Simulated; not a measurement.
# Charge states of Cl_F in LiF

Cl on an F site (Cl_F) in LiF (Fm3̄m), in a supercell of 54 atoms. The energies are PBEsol results of an electronic-structure code. Formation energies are given with chemical potentials of the pure elements. For F that is the F-rich limit. Other conditions shift all charge states alike, by an amount that depends on the compounds of Cl too. Each straight piece belongs to one charge state, whose charge is the slope; dots mark the transition levels.

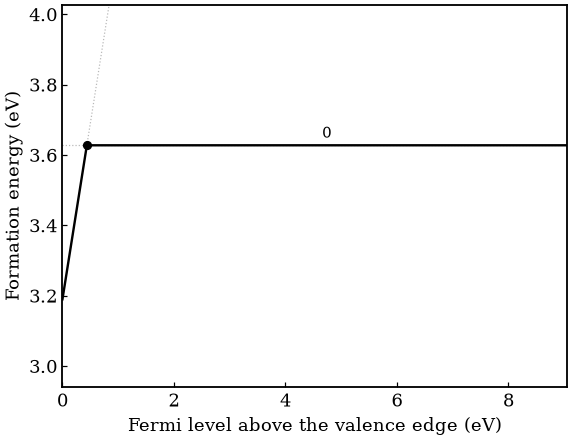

As the Fermi level rises through the gap, the lowest state goes +1 → 0. The transition level is ε(+1/0) = 0.44 eV, counted from the valence edge.

Charge states from +1 to −1 were run. In charge state −1 carriers would sit in a band of the host, so it is left out. The corrections for finite cell size reach 0.58 eV. PBEsol gives a gap of 9.06 eV, probably less than the measured one, and it can misplace deep levels by an eV or more. The chemical potential of Cl is that of the pure element; where a compound with the host's elements holds it more firmly, the true limit is lower, which raises all these energies alike and leaves the levels alone.

Values given without a source come from calculations.

Measured cost of this study's runs, whether or not they are used above, all on 4 threads of Arm Neoverse V1, shared host:

| run | level | formula | atoms | charge | k-mesh | cutoff | runs | wall time |
| --- | --- | --- | --- | --- | --- | --- | --- | --- |
| relaxation of atoms | PBEsol, spin-polarised | Li27ClF26 | 54 | -1 | 1×1×1 | 420 eV | 1 | 39 s |
| relaxation of atoms | PBEsol | Li27ClF26 | 54 | 0 | 1×1×1 | 420 eV | 1 | 19 s |
| relaxation of atoms | PBEsol, spin-polarised | Li27ClF26 | 54 | +1 | 1×1×1 | 420 eV | 1 | 4.3 min |
| SCF and bands | PBEsol | LiF | 2 | 0 | 3×3×3 | 420 eV | 1 | 0.62 s |
| SCF and fields at the nuclei, from a saved state | PBEsol, spin-polarised | Li27ClF26 | 54 | -1 | 2×2×2 | 420 eV | 1 | 75 s |
| SCF, from a saved state | PBEsol | Li27ClF26 | 54 | 0 | 2×2×2 | 420 eV | 3 | 26 to 32 s each |
| SCF and fields at the nuclei, from a saved state | PBEsol, spin-polarised | Li27ClF26 | 54 | +1 | 2×2×2 | 420 eV | 1 | 76 s |
| SCF and bands | PBEsol | LiF | 2 | 0 | 6×6×6 | 420 eV | 1 | 0.68 s |
| place-levels (post-processing) | PBEsol | Li27ClF26 | 54 | 0 | – | – | 1 | 0.33 s |

Each time is that of one step. Some steps read the files of earlier runs, which need not all be listed here.
